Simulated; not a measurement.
# How the atoms sit in ZnS

ZnS, trigonal, space group P3m1 (No. 156), a = 3.787 Å and c = 74.237 Å. This is the relaxed structure, by PBEsol.

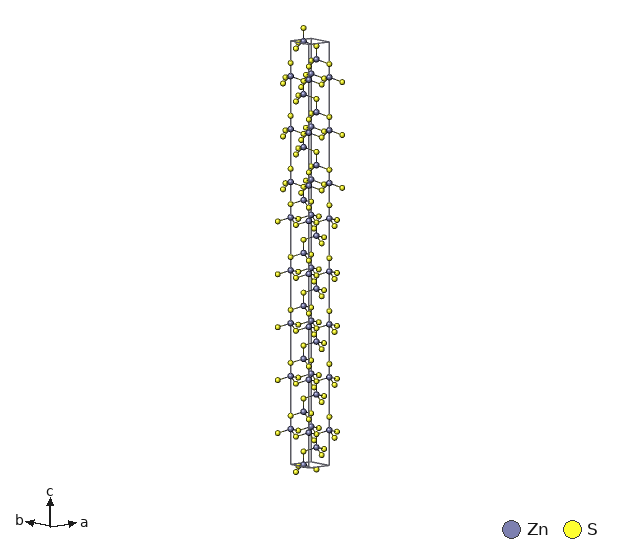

Thin lines mark the conventional cell. Atoms beyond the cell are drawn where they complete the neighbours of those inside.

**How many S atoms surround each Zn, and how are they arranged?** Four S, at the corners of a regular tetrahedron, 2.32 Å away.

**And seen from S: to which atoms is it bound?** To four Zn.

**Which formula do these two numbers give?** Each Zn has 4 bonds to S and each S has 4 to Zn, so there is 4/4 = 1 S for each Zn: ZnS.

This is not the usual form of ZnS, which has the space group F4̄3m.

Measured cost: 4.7 min on 4 threads of Intel Xeon Platinum 8259CL at 2.50GHz (Skylake/Cascade Lake), shared host (cell relaxation, PBEsol, ZnS, 48 atoms, k-mesh 8×8×1, cutoff 420 eV).
